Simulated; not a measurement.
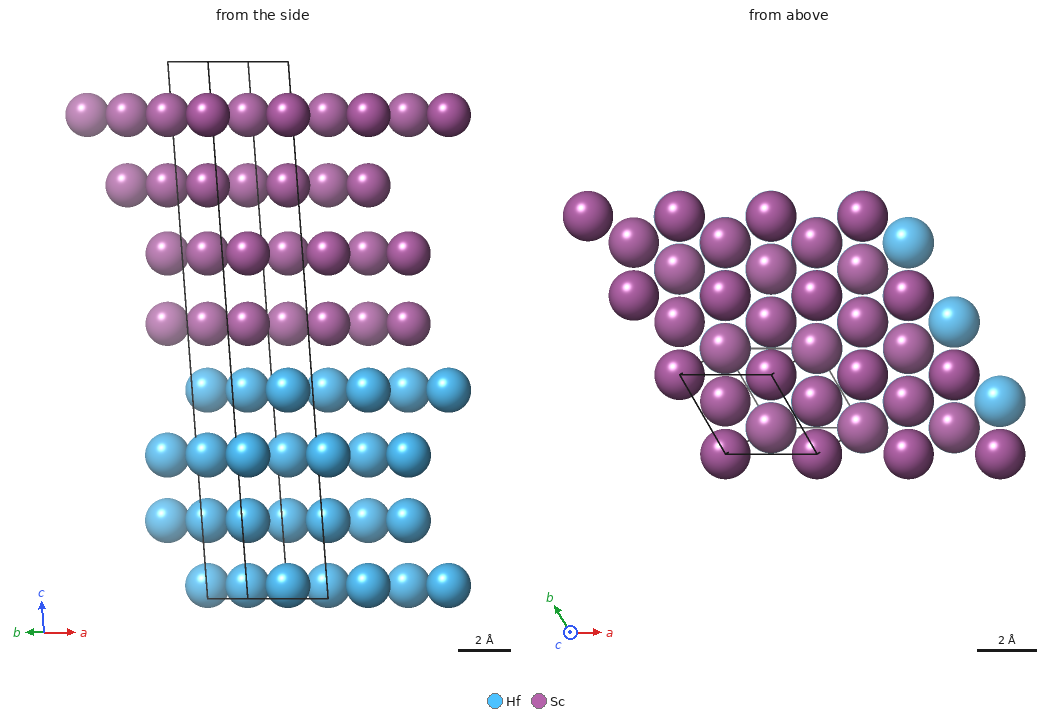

A spheres-only picture of a periodic stack of two materials, seen from the side and from above; the box is the simulation cell in a reduced setting, and 3×3 cells are drawn in the plane (a layer on the cell's face shows at both ends).

Q: What are the two materials, and along which planes are they stacked?

A: Hf (1 1 1) (Fm-3m, 4 atoms) and Sc (1 1 1) (Fm-3m, 4 atoms).

Q: Give the in-plane cell and the period of the stack.

A: The in-plane vectors are 3.12 and 3.12 Å long, those of Hf, to which Sc is strained; the stack repeats after 20.9 Å.

The atoms and the stacking vector were relaxed with the program, DFT PBEsol, scalar-relativistic, plane waves, PAW, the in-plane cell held. The two parents, named as they started, are listed structures, not always the stable forms, and thin layers can change their stacking on relaxation.

Timing: the PBEsol cell relaxation behind this (8 atoms in its input) needed 5.6 min (wall time) on one thread (processor not recorded). The program was a development build.
